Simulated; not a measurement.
# Two ways to exchange couplings in GdIn

GdIn (space group P4/mmm, No. 123), a = 3.830 Å and c = 3.640 Å. Both sets of couplings belong to the same antiferromagnetic state, calculated with the PBEsol+U functional (a plane-wave cutoff of 420 eV and 10 × 5 × 12 k-points for the magnetic cell of 4 atoms), with U = 6 eV on Gd f. One comes from small turns of the moments, whose directions were held while everything else could respond; the other from the magnetic force theorem: the moments turn rigidly by small angles and nothing else responds. Energies follow E = −Σ J(ij) e(i)·e(j) with each pair counted twice, so J > 0 favours parallel moments.

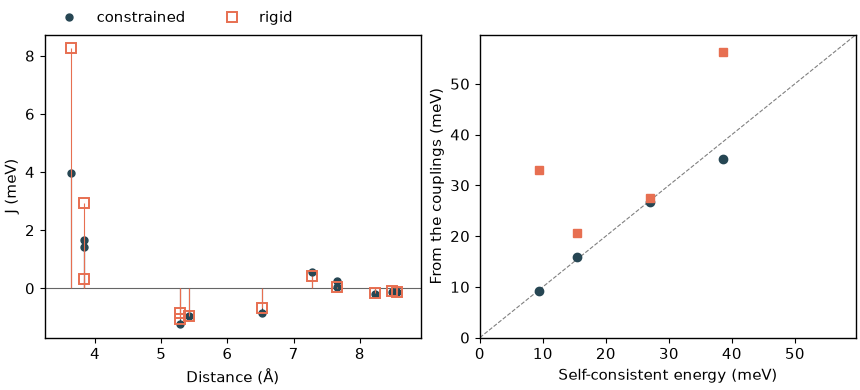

At 3.64 Å, where coupling is strongest, J is 3.98 meV with constrained and 8.25 meV with rigid moments. The second plot sets the energies of four other collinear orders, as the couplings predict them, against self-consistent runs (all per magnetic atom and from this state). The constrained set is off by 3.48 meV at most, the rigid one by 23.5 meV, and the constrained set is closer for every order. Rigid moments are the cheaper approximation; they can miss the size of a coupling and at times its sign. Whether the real crystal orders in this way isn't compared here.

Measured cost of the runs behind these results (PBEsol+U, spin-polarised, GdIn, cutoff 420 eV), all on 4 threads of Arm Neoverse V1, shared host:

| run | atoms | k-mesh | runs | wall time |
| --- | --- | --- | --- | --- |
| SCF | 2 | 10×10×12 | 1 | 16 s |
| SCF | 4 | 11×11×11 | 1 | 15 s |
| SCF | 4 | 5×10×12 | 1 | 12 s |
| SCF | 4 | 10×10×6 | 1 | 11 s |
| SCF, exchange couplings and bands, from a saved state | 4 | 10×5×12 | 2 | 1.9 to 27 min each |

Each time is that of one step. Some steps read the files of earlier runs, which need not all be listed here.
